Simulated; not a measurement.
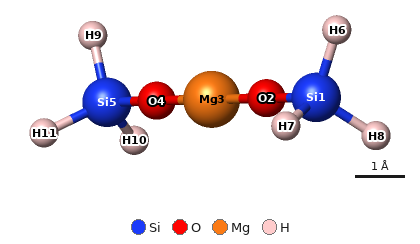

Figure 1. The structure (ball-and-stick view, seen at a tilt; atoms are numbered from 1 in the order of the input). Sticks mark near contacts. Bond lengths as drawn: H–Si 1.49 Å, Mg–O 1.78 Å and O–Si 1.61 Å.

**Single-point calculation of MgSi2H6O2 (charge +1)**

MgSi2H6O2, charge +1, multiplicity 2, computed with ROKS revPBE0-d4/cc-pVDZ.

The geometry comes from this level: PBE0-D4/def2-TZVP. Figures and captions count atoms from 1; the log counts them from 0 in places.

The input:
```yaml
crystal:
  periodic: [false, false, false]
  atoms:
    - {symbol: Si, position_ang: [-0.573580, 2.216760, 2.504910]}
    - {symbol: O, position_ang: [-0.294506, 1.156605, 1.321255]}
    - {symbol: Mg, position_ang: [0.010176, -0.010735, 0.007753]}
    - {symbol: O, position_ang: [0.314556, -1.177615, -1.306229]}
    - {symbol: Si, position_ang: [0.584697, -2.226121, -2.502268]}
    - {symbol: H, position_ang: [0.010534, 1.750618, 3.796246]}
    - {symbol: H, position_ang: [0.025296, 3.546744, 2.190845]}
    - {symbol: H, position_ang: [-2.036885, 2.417532, 2.716035]}
    - {symbol: H, position_ang: [1.378082, -3.396335, -2.025693]}
    - {symbol: H, position_ang: [-0.696012, -2.745820, -3.064280]}
    - {symbol: H, position_ang: [1.343141, -1.588834, -3.617975]}
basis:
  gaussian: {orbitals: cc-pVDZ}
total_charge: 1
magnetization: {spin_polarized: false, initial_magnetization: 1}
hamiltonian: {xc: {name: revPBE0}, dispersion: d4}
output: {forces: true}
```

Machine: 4 threads of INTEL XEON PLATINUM @ 2.30GHz, 23 GiB of memory available, shared host.

Launched with:
```bash
dft run in.yaml --threads 4 --pin off --events-out ev --progress --plain --max-ram 10444MiB
```

Output:
```
Functional definition: revPBE0
  name "revPBE0"
  cite "Zhang & Yang, Phys. Rev. Lett. 80, 890 (1998) doi:10.1103/PhysRevLett.80.890"
  cite "Adamo & Barone, J. Chem. Phys. 110, 6158 (1999) doi:10.1063/1.478522"
  cite "Perdew, Burke & Ernzerhof, Phys. Rev. Lett. 77, 3865 (1996) doi:10.1103/PhysRevLett.77.3865"
  parameter a = 0.25
  parameter kappa = 1.245
  parameter beta = 0.06672455060314922
  exchange = (1 - a)*pbe_x(kappa = kappa, mu = beta*pi^2/3) + a*exact_x
  correlation = pbe_c(beta = beta)
1040 factors; integrals over basis functions are off by at most 1.0e-3 eV
mean field evaluation 1: about -25358.1671 eV, gradient 1.0e2 eV
mean field evaluation 2: about -25358.3361 eV, gradient 1.0e2 eV
mean field evaluation 4: about -25375.1097 eV, gradient 3.5e1 eV
mean field evaluation 8: about -25377.6757 eV, gradient 1.7e1 eV
mean field evaluation 16: about -25378.9106 eV, gradient 8.7e0 eV
mean field evaluation 32: about -25379.3609 eV, gradient 1.4e-5 eV
mean field evaluation 64: about -25379.3609 eV, gradient 6.3e-3 eV
mean field evaluation 96: about -25379.3609 eV, gradient 1.8e-2 eV
mean field evaluation 128: about -25354.0762 eV, gradient 4.8e1 eV
mean field evaluation 160: about -25379.3008 eV, gradient 2.1e0 eV
mean field evaluation 192: about -25379.3529 eV, gradient 5.2e-1 eV
mean field -25379.36098514 eV, -932.6743134553 hartree, gradient 1.7e-6 eV, S^2 0.750000; 16 other end points of the search recorded, 0 dependent functions left out
the calculation of the forces begins
reference -25379.36103852 eV, -932.6743154167 hartree; 31, 30 occupied and 81, 82 virtual orbitals, 1040 factors
Total energy: -25379.77217857 eV, -932.6894245350 hartree
Atom 0 at    -0.573580     2.216760     2.504910 Å, force    -0.858216     1.929761     0.699812 eV/Å
Atom 1 at    -0.294506     1.156605     1.321255 Å, force     0.268873    -0.723976    -0.483469 eV/Å
Atom 2 at     0.010176    -0.010735     0.007753 Å, force    -0.010758     0.012588    -0.013667 eV/Å
Atom 3 at     0.314556    -1.177615    -1.306229 Å, force    -0.019025     0.426087     0.805035 eV/Å
Atom 4 at     0.584697    -2.226121    -2.502268 Å, force    -0.249866    -0.611806    -2.123313 eV/Å
Atom 5 at     0.010534     1.750618     3.796246 Å, force     0.302994    -0.351772     0.453021 eV/Å
Atom 6 at     0.025296     3.546744     2.190845 Å, force     0.338731     0.062245    -0.021215 eV/Å
Atom 7 at    -2.036885     2.417532     2.716035 Å, force    -0.223874    -0.244656     0.122684 eV/Å
Atom 8 at     1.378082    -3.396335    -2.025693 Å, force     0.338638    -0.410714     0.370314 eV/Å
Atom 9 at    -0.696012    -2.745820    -3.064280 Å, force    -0.221919    -0.201375     0.171448 eV/Å
Atom 10 at     1.343141    -1.588834    -3.617975 Å, force     0.334422     0.113617     0.019349 eV/Å
Dipole moment:     0.077524    -0.092139     0.099483 e Å
```

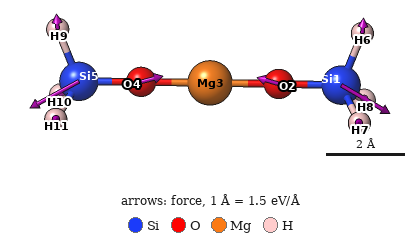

Figure 2. Forces on the atoms as pink arrows (ball-and-stick view, seen at a tilt; atoms are numbered from 1 in the order of the input); the smallest are left out. The largest act on Si1, Si5 (2.22 eV/Å); O2, O4 (0.91 eV/Å). The geometry is not a stationary point of this energy.

Results in brief:

```csv
quantity,value
outcome,converged
total energy,−25379.7722 eV
mean-field energy,−25379.3610 eV
dispersion energy,−0.4111 eV
⟨S²⟩,0.750
SCF solution under orbital rotations,stable
largest force (length of the vector),2.225 eV/Å
wall time,16 s (CPU time 58 s)
peak memory,0.47 GiB
```
